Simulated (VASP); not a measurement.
# MnS with revPBE: from relaxation to properties, part 2 of 4

Aim: relax MnS, then compute properties on the relaxed cell. The start is a computed cell from the Materials Project.

VASP 6.6.1, plane waves and PAW; the level of theory is named at each step.

Still holding for the runs below: The cell holds one magnetic atom, so no antiferromagnetic order fits into it. The k-mesh is coarse for a metal.

So far, moment of the cell, from the last line of the log (μB): step 2 (relaxing cell and atoms (revPBE)) 4.67.

### 3. Density, ELF and potential (revPBE)

Level of this step: revPBE, spin-polarised from a ferromagnetic start (one magnetic atom a cell); plane waves and PAW (Mn_pv, S) (VASP).

The relaxed cell gets a fresh self-consistent run, on a basis set for its own volume, to fix the density and to check the remaining stress.

INCAR reads:

```
SYSTEM = MnS
PREC = Accurate
ENCUT = 400
EDIFF = 1E-06
NELM = 100
ISMEAR = 0
SIGMA = 0.05
LREAL = .FALSE.
ALGO = Normal
GGA = RE
ISPIN = 2
MAGMOM = 4 0
LMAXMIX = 4
LORBIT = 11
LWAVE = .FALSE.
LCHARG = .TRUE.
ISIF = 2
LELF = .TRUE.
LVHAR = .TRUE.
```

POSCAR reads:

```
MnS
1.0
    0.0000000000      2.5857884300      2.5857884300
    2.5857884300      0.0000000000      2.5857884300
    2.5857884300      2.5857884300      0.0000000000
Mn S
1 1
Direct
    0.0000000000      0.0000000000      0.0000000000
    0.5000000000      0.5000000000      0.5000000000
```

KPOINTS reads:

```
Automatic mesh
0
Gamma
8 8 8
0 0 0
```

Potentials, in the order of the species: Mn_pv and S (PBE family, release 64).

The relaxed cell was symmetrised before this step.

The run is started by

```
> mpirun -np 1 vasp_std
```

What it wrote:

```text
[banner, memory and clock lines left out]
running    1 mpi-ranks, on    1 nodes
 distrk:  each k-point on    1 cores,    1 groups
 distr:  one band on    1 cores,    1 groups

 POSCAR found type information on POSCAR MnS
 POSCAR found :  2 types and       2 ions
 [... a notice as in an earlier step ...]

 LDA part: xc-table for (Slater+PW92), standard interpolation
 POSCAR, INCAR and KPOINTS ok, starting setup
 FFT: planning ... GRIDC
 FFT: planning ... GRID_SOFT
 FFT: planning ... GRID
 WAVECAR not read
 entering main loop
       N       E                     dE             d eps       ncg     rms          rms(c)
DAV:   1     0.119829943992E+03    0.11983E+03   -0.94981E+03  1820   0.109E+03
DAV:   2    -0.929526481507E+01   -0.12913E+03   -0.12390E+03  1915   0.304E+02
DAV:   3    -0.145367793684E+02   -0.52415E+01   -0.52088E+01  2104   0.692E+01
DAV:   4    -0.146000963532E+02   -0.63317E-01   -0.63292E-01  2062   0.784E+00
DAV:   5    -0.146013571195E+02   -0.12608E-02   -0.12607E-02  2237   0.113E+00    0.120E+01
DAV:   6    -0.135678737073E+02    0.10335E+01   -0.83823E+00  1824   0.360E+01    0.112E+01
DAV:   7    -0.135363117066E+02    0.31562E-01   -0.86718E-01  1784   0.136E+01    0.649E+00
DAV:   8    -0.135440372895E+02   -0.77256E-02   -0.54286E-02  2048   0.237E+00    0.337E+00
DAV:   9    -0.135402061441E+02    0.38311E-02   -0.12996E-02  1929   0.142E+00    0.274E-01
DAV:  10    -0.135407992993E+02   -0.59316E-03   -0.26290E-03  2021   0.459E-01    0.129E-01
DAV:  11    -0.135408314287E+02   -0.32129E-04   -0.23312E-04  1918   0.155E-01    0.958E-02
DAV:  12    -0.135408698585E+02   -0.38430E-04   -0.65789E-05  1964   0.682E-02    0.720E-02
DAV:  13    -0.135408816436E+02   -0.11785E-04   -0.12263E-05  2049   0.324E-02    0.344E-02
DAV:  14    -0.135408835925E+02   -0.19489E-05   -0.14448E-05  1824   0.419E-02    0.102E-02
DAV:  15    -0.135408849658E+02   -0.13732E-05   -0.13497E-06  1687   0.103E-02    0.237E-03
DAV:  16    -0.135408850250E+02   -0.59217E-07   -0.42371E-08   975   0.183E-03
   1 F= -.13540885E+02 E0= -.13540528E+02  d E =-.713497E-03  mag=     4.6734
```

Elapsed: 22 s, on 1 MPI rank of Intel Xeon Platinum 8488C (Sapphire Rapids), shared host; peak memory 0.15 GiB.

From OUTCAR (step 3):

```text
  LATTYP: Found a face centered cubic cell.
 ALAT       =     5.1715768600

 Subroutine GETGRP returns: Found 48 space group operations
 (whereof 48 operations were pure point group operations)

The static configuration has the point symmetry O_h .

 Found     29 irreducible k-points:

   k-points           NKPTS =     29   k-points in BZ     NKDIM =     29   number of bands    NBANDS=     15

   ENCUT  =  400.0 eV  29.40 Ry    5.42 a.u.   5.96  5.96  5.96*2*pi/ulx,y,z

   NELECT =      19.0000    total number of electrons

 E-fermi :   7.0474

 spin component 1
 k-point     1 :       0.0000    0.0000    0.0000
  band No.  band energies     occupation
    ...
      8       3.6444      1.00000
      9       3.6444      1.00000
     10       5.0617      1.00000
     11       5.0617      1.00000
     12       5.0617      1.00000
     13       8.8909      0.00000
     14      15.5825      0.00000
     15      15.5825      0.00000

 k-point     2 :       0.1250    0.0000    0.0000
  band No.  band energies     occupation
    ...
      8       3.6361      1.00000
      9       3.6361      1.00000
     10       4.5175      1.00000
     11       5.5750      1.00000
     12       5.5750      1.00000
     13       9.8081      0.00000
     14      14.4891      0.00000
     15      15.4526      0.00000

 k-point     3 :       0.2500    0.0000    0.0000
  band No.  band energies     occupation
    ...
      8       3.8150      1.00000
      9       3.8151      1.00000
     10       4.3209      1.00000
     11       6.4132      1.00000
     12       6.4132      1.00000
     13      10.6653      0.00000
     14      14.0194      0.00000
     15      14.1860      0.00000

 k-point     4 :       0.3750    0.0000    0.0000
  band No.  band energies     occupation
    ...
      6       2.1518      1.00000
      7       2.1518      1.00000
      8       4.0066      1.00000
      9       4.0066      1.00000
     10       4.4128      1.00000
     11       7.1168      0.02482
     12       7.1169      0.02481
     13      10.1752      0.00000
     14      12.8916      0.00000
     15      12.8916      0.00000

  Total       -0.0127739     -0.0127739     -0.0127739     -0.0000000      0.0000000     -0.0000000
  in kB       -0.5918696     -0.5918696     -0.5918696     -0.0000000      0.0000000     -0.0000000
  external PRESSURE =      -0.5918696 kB  Pullay stress =       0.0000000 kB

  energy-cutoff  :      400.00
  volume of cell :       34.58
      direct lattice vectors                 reciprocal lattice vectors
     0.000000000  2.585788430  2.585788430    -0.193364621  0.193364621  0.193364621
     2.585788430  0.000000000  2.585788430     0.193364621 -0.193364621  0.193364621
     2.585788430  2.585788430  0.000000000     0.193364621  0.193364621 -0.193364621

 POSITION                                       TOTAL-FORCE (eV/Angst)
 -----------------------------------------------------------------------------------
      0.00000      0.00000      0.00000         0.000000      0.000000      0.000000
      2.58579      2.58579      2.58579         0.000000      0.000000     -0.000000
 -----------------------------------------------------------------------------------
    total drift:                                0.000000     -0.000000     -0.000000

  FREE ENERGIE OF THE ION-ELECTRON SYSTEM (eV)
  ---------------------------------------------------
  free  energy   TOTEN  =       -13.5408850250 eV

  energy  without entropy=      -13.5401715278  energy(sigma->0) =      -13.54052828

 total charge
# of ion       s       p       d       tot
------------------------------------------
    1        0.215   6.168   4.931  11.314
    2        1.330   2.416   0.000   3.745
--------------------------------------------------
tot          1.544   8.584   4.931  15.059

[... 2 parts as in an earlier step ...]

[... 11 further parts left out ...]
```

Experiment finds antiferromagnetic order in this phase (below 150 K, arxiv:1108.4537), so this ferromagnetic run describes another state. With spin, VASP writes an ELF for each channel.

This step gave:

- SCF cycles: 16
- irreducible k-points: 29
- symmetry operations: 48
- Fermi energy: 7.047 eV
- pressure: -0.05919 GPa

Valence electrons inside each PAW sphere by angular momentum. Sphere charges, by row:

| atom | s (e) | p (e) | d (e) | tot (e) |
| --- | --- | --- | --- | --- |
| Mn1 | 0.215 | 6.168 | 4.931 | 11.31 |
| S2 | 1.33 | 2.416 | 0 | 3.745 |

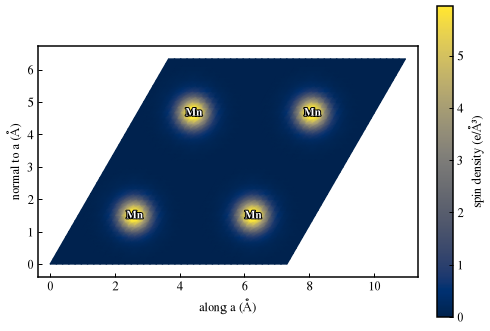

Spin density in the ac plane of the cell as run, not the conventional one, at fractional y = 0.000, with atoms of Mn within 0.2 Å of it. The map starts off the cell's origin, so that atoms lie inside it.

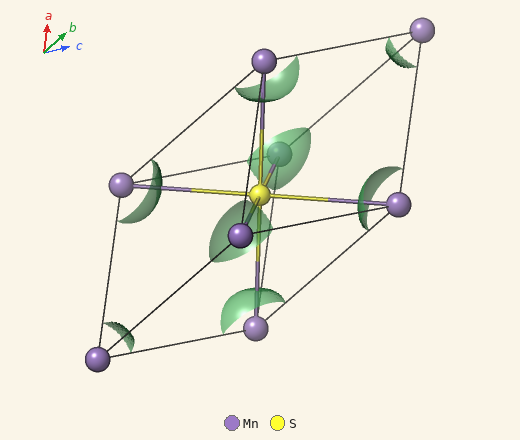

Surface of spin density = 0.51 e/Å³, which holds about 70 % of the integral of its size. Drawn on the cell as run, not the conventional one. Bonds to atoms that aren't drawn are left out.

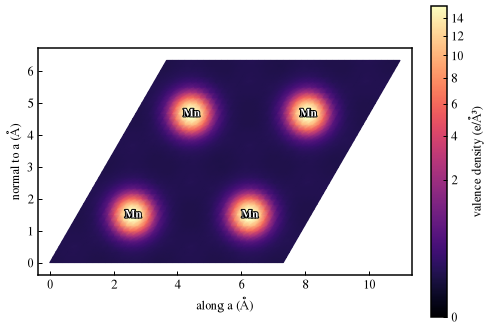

Valence density in the ac plane of the cell as run, not the conventional one, at fractional y = 0.000, with atoms of Mn within 0.2 Å of it. It is the smooth field of the valence electrons, not physical close to the nuclei. The map starts off the cell's origin, so that atoms lie inside it. The colour scale is stretched toward low values.

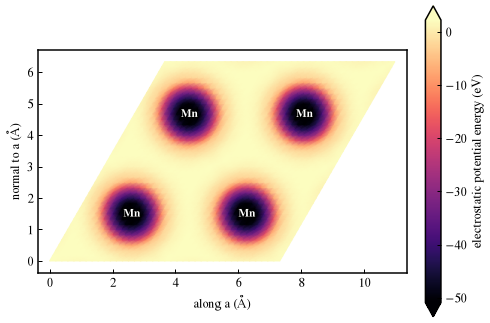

Electrostatic potential energy in the ac plane of the cell as run, not the conventional one, at fractional y = 0.000, with atoms of Mn within 0.2 Å of it. With pseudopotentials it is smooth inside the atoms' cores, unlike the true potential. The map starts off the cell's origin, so that atoms lie inside it.

The pressure is -0.06 GPa and the largest force 0.000 eV/Å.

### 4. Band structure (revPBE)

This step: revPBE, spin-polarised from a ferromagnetic start; plane waves and PAW (Mn_pv, S) (VASP 6.6.1).

The mesh alone shows little of the dispersion and can miss band extrema, so KPOINTS_OPT adds a path through the symmetry points after the self-consistent cycle.

INCAR reads:

```
SYSTEM = MnS
PREC = Accurate
ENCUT = 400
EDIFF = 1E-06
NELM = 100
ISMEAR = 0
SIGMA = 0.05
LREAL = .FALSE.
ALGO = Normal
GGA = RE
ISPIN = 2
MAGMOM = 4.242 0.093
LMAXMIX = 4
LORBIT = 11
LWAVE = .FALSE.
LCHARG = .FALSE.
```

POSCAR is that of step 3.

KPOINTS is that of step 3.

KPOINTS_OPT reads:

```
Line mode
16
Line-mode
Reciprocal
  0.00000000   0.00000000   0.00000000 GAMMA
  0.50000000   0.00000000   0.50000000 X

  0.50000000   0.00000000   0.50000000 X
  0.50000000   0.25000000   0.75000000 W

  0.50000000   0.25000000   0.75000000 W
  0.37500000   0.37500000   0.75000000 K

  0.37500000   0.37500000   0.75000000 K
  0.00000000   0.00000000   0.00000000 GAMMA

  0.00000000   0.00000000   0.00000000 GAMMA
  0.50000000   0.50000000   0.50000000 L

  0.50000000   0.50000000   0.50000000 L
  0.62500000   0.25000000   0.62500000 U

  0.62500000   0.25000000   0.62500000 U
  0.50000000   0.25000000   0.75000000 W

  0.50000000   0.25000000   0.75000000 W
  0.50000000   0.50000000   0.50000000 L

  0.50000000   0.50000000   0.50000000 L
  0.37500000   0.37500000   0.75000000 K

  0.62500000   0.25000000   0.62500000 U
  0.50000000   0.00000000   0.50000000 X
```

The run is started by

```
> mpirun -np 1 vasp_std
```

What it wrote:

```text
[... set-up lines as in an earlier step ...]
 entering main loop
       N       E                     dE             d eps       ncg     rms          rms(c)
DAV:   1     0.119994490165E+03    0.11999E+03   -0.95106E+03  1820   0.109E+03
DAV:   2    -0.932533153772E+01   -0.12932E+03   -0.12418E+03  1915   0.304E+02
DAV:   3    -0.145690666449E+02   -0.52437E+01   -0.52150E+01  2104   0.692E+01
DAV:   4    -0.146322653877E+02   -0.63199E-01   -0.63191E-01  2055   0.783E+00
DAV:   5    -0.146335229922E+02   -0.12576E-02   -0.12576E-02  2244   0.112E+00    0.119E+01
DAV:   6    -0.135362287832E+02    0.10973E+01   -0.78727E+00  1832   0.350E+01    0.109E+01
DAV:   7    -0.135350685547E+02    0.11602E-02   -0.80862E-01  1792   0.127E+01    0.636E+00
DAV:   8    -0.135436927102E+02   -0.86242E-02   -0.51871E-02  2048   0.237E+00    0.327E+00
DAV:   9    -0.135402336773E+02    0.34590E-02   -0.10528E-02  1908   0.135E+00    0.245E-01
DAV:  10    -0.135407718254E+02   -0.53815E-03   -0.21935E-03  2007   0.418E-01    0.140E-01
DAV:  11    -0.135408342669E+02   -0.62442E-04   -0.16746E-04  1938   0.139E-01    0.969E-02
DAV:  12    -0.135408726604E+02   -0.38394E-04   -0.64139E-05  1950   0.622E-02    0.687E-02
DAV:  13    -0.135408828998E+02   -0.10239E-04   -0.13857E-05  2124   0.353E-02    0.308E-02
DAV:  14    -0.135408836483E+02   -0.74846E-06   -0.11287E-05  1831   0.390E-02    0.806E-03
DAV:  15    -0.135408849991E+02   -0.13508E-05   -0.11022E-06  1496   0.795E-03    0.185E-03
DAV:  16    -0.135408849869E+02    0.12147E-07   -0.53998E-08   975   0.199E-03
   1 F= -.13540885E+02 E0= -.13540528E+02  d E =-.713511E-03  mag=     4.6734
 Start KPOINTS_OPT (optional k-point list driver)
k-point batch [1-29\160]
       N       E                     dE             ncg
DAV:   1    -0.280990539408E+04   -0.16677E+05     1843
DAV:   2    -0.624108615193E+04   -0.34312E+04     1922
DAV:   3    -0.636451794970E+04   -0.12343E+03     2160
DAV:   4    -0.636601244924E+04   -0.14945E+01     2293
DAV:   5    -0.636604528715E+04   -0.32838E-01     2189
DAV:   6    -0.636604631541E+04   -0.10283E-02     2293
DAV:   7    -0.636604635508E+04   -0.39672E-04     2215
DAV:   8    -0.636604635657E+04   -0.14860E-05     1815
DAV:   9    -0.636604635679E+04   -0.22303E-06     1591
[...]
k-point batch [146-160\160]
       N       E                     dE             ncg
DAV:   1     0.684970866182E+04   -0.11286E+05      948
DAV:   2     0.511851528192E+04   -0.17312E+04      970
DAV:   3     0.505254979154E+04   -0.65965E+02     1215
DAV:   4     0.505179448636E+04   -0.75531E+00     1124
DAV:   5     0.505177938983E+04   -0.15097E-01     1188
DAV:   6     0.505177896491E+04   -0.42492E-03     1180
DAV:   7     0.505177894953E+04   -0.15383E-04     1159
DAV:   8     0.505177894901E+04   -0.51560E-06      919
```

Wall time 41 s (1 MPI rank); peak memory 0.16 GiB.

OUTCAR, selected parts (step 4):

```text
The static configuration has the point symmetry O_h .

 Found     29 irreducible k-points:

   NELECT =      19.0000    total number of electrons

 E-fermi :   7.0475

 k-point     3 :       0.2500    0.0000    0.0000
  band No.  band energies     occupation
    ...
      8       3.8151      1.00000
      9       3.8151      1.00000
     10       4.3209      1.00000
     11       6.4133      1.00000
     12       6.4133      1.00000
     13      10.6654      0.00000
     14      14.0194      0.00000
     15      14.1860      0.00000

 k-point     4 :       0.3750    0.0000    0.0000
  band No.  band energies     occupation
    ...
      6       2.1518      1.00000
      7       2.1518      1.00000
      8       4.0066      1.00000
      9       4.0066      1.00000
     10       4.4128      1.00000
     11       7.1169      0.02482
     12       7.1169      0.02482
     13      10.1752      0.00000
     14      12.8916      0.00000
     15      12.8916      0.00000

  Total       -0.0128206     -0.0128206     -0.0128206      0.0000000     -0.0000000     -0.0000000
  in kB       -0.5940300     -0.5940300     -0.5940300      0.0000000     -0.0000000     -0.0000000
  external PRESSURE =      -0.5940300 kB  Pullay stress =       0.0000000 kB

 POSITION                                       TOTAL-FORCE (eV/Angst)
 -----------------------------------------------------------------------------------
      0.00000      0.00000      0.00000         0.000000     -0.000000     -0.000000
      2.58579      2.58579      2.58579        -0.000000      0.000000      0.000000
 -----------------------------------------------------------------------------------
    total drift:                                0.000000     -0.000000     -0.000000

  FREE ENERGIE OF THE ION-ELECTRON SYSTEM (eV)
  ---------------------------------------------------
  free  energy   TOTEN  =       -13.5408849869 eV

  energy  without entropy=      -13.5401714758  energy(sigma->0) =      -13.54052823

[... 16 parts as in an earlier step ...]

[... 5 further parts left out ...]
```

Numbers from this step:

- Fermi energy: 7.048 eV
- pressure: -0.05940 GPa

Spin up. Electronic bands along the path, in eV, zero at the Fermi level; # counts the bands kept:

```csv
point,#5,#6,#7,#8,#9
Γ,-3.40,-1.99,-1.99,-1.99,1.84
X,-3.14,-2.82,-2.82,-2.31,0.84
W,-2.76,-2.76,-2.51,-2.14,4.16
K,-2.90,-2.63,-2.30,-1.49,2.51
Γ,-3.40,-1.99,-1.99,-1.99,1.84
L,-2.96,-2.57,0.36,0.36,2.78
U,-2.90,-2.63,-2.30,-1.49,2.51
W,-2.76,-2.76,-2.51,-2.14,4.16
L,-2.96,-2.57,0.36,0.36,2.78
K,-2.90,-2.63,-2.30,-1.49,2.51
jump to U,-2.90,-2.63,-2.30,-1.49,2.51
X,-3.14,-2.82,-2.82,-2.31,0.84
```

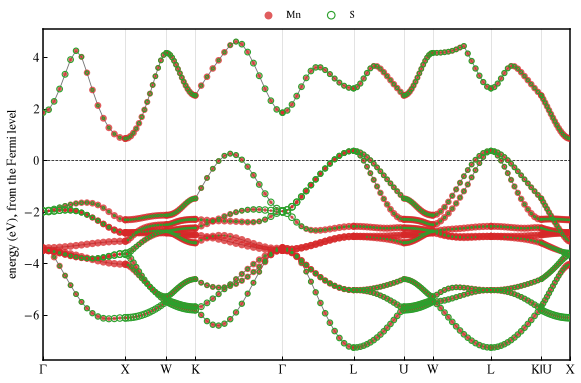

Electronic bands along the path; dots are coloured as in the legend, and their area grows with the weight.

Spin down. Electronic bands along the path, in eV, zero at the Fermi level; # counts the bands kept:

```csv
point,#1,#2,#3,#4,#5,#6,#7
Γ,-1.78,-1.78,-1.78,0.26,0.26,0.26,0.30
X,-5.76,-3.33,-3.33,-0.90,0.75,1.52,1.52
W,-4.94,-4.94,-4.31,0.97,0.97,1.20,1.48
K,-5.35,-4.94,-3.51,0.22,1.38,1.49,1.52
Γ,-1.78,-1.78,-1.78,0.26,0.26,0.26,0.30
L,-6.57,-3.51,-3.51,1.26,1.26,1.46,3.20
U,-5.35,-4.94,-3.51,0.22,1.38,1.49,1.52
W,-4.94,-4.94,-4.31,0.97,0.97,1.20,1.48
L,-6.57,-3.51,-3.51,1.26,1.26,1.46,3.20
K,-5.35,-4.94,-3.51,0.22,1.38,1.49,1.52
jump to U,-5.35,-4.94,-3.51,0.22,1.38,1.49,1.52
X,-5.76,-3.33,-3.33,-0.90,0.75,1.52,1.52
```

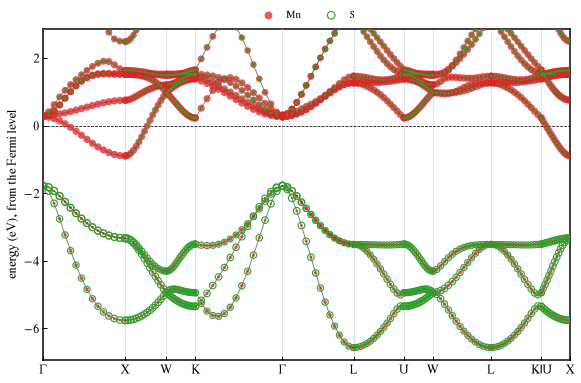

Electronic bands along the path; dots are coloured as in the legend, and their area grows with the weight.

There is no gap at this level.

Spin up: of the bands kept, 2 cross the Fermi level on this path. Spin down: of the bands kept, 1 crosses the Fermi level on this path.

[end of part 2 of 4]

[Lines on the potential files, build, host, timing and source positions are cut from VASP's logs without a mark.]

[Logs are printed without paths, hosts, clocks, repeated set-up lines and the standing remarks that a program may print on its own settings, such as how far it seeks lower states.]

[Hosts, paths, dates, database ids (printed as entryN), source tags and the programs' standing remarks are cut or masked in the printed files.]

[A measured line is paired with the nearest computed mode of its activity, which favours agreement.]

[In band tables of VASP the shares of atoms and orbitals are scaled to a sum of 1 inside the atoms' spheres.]
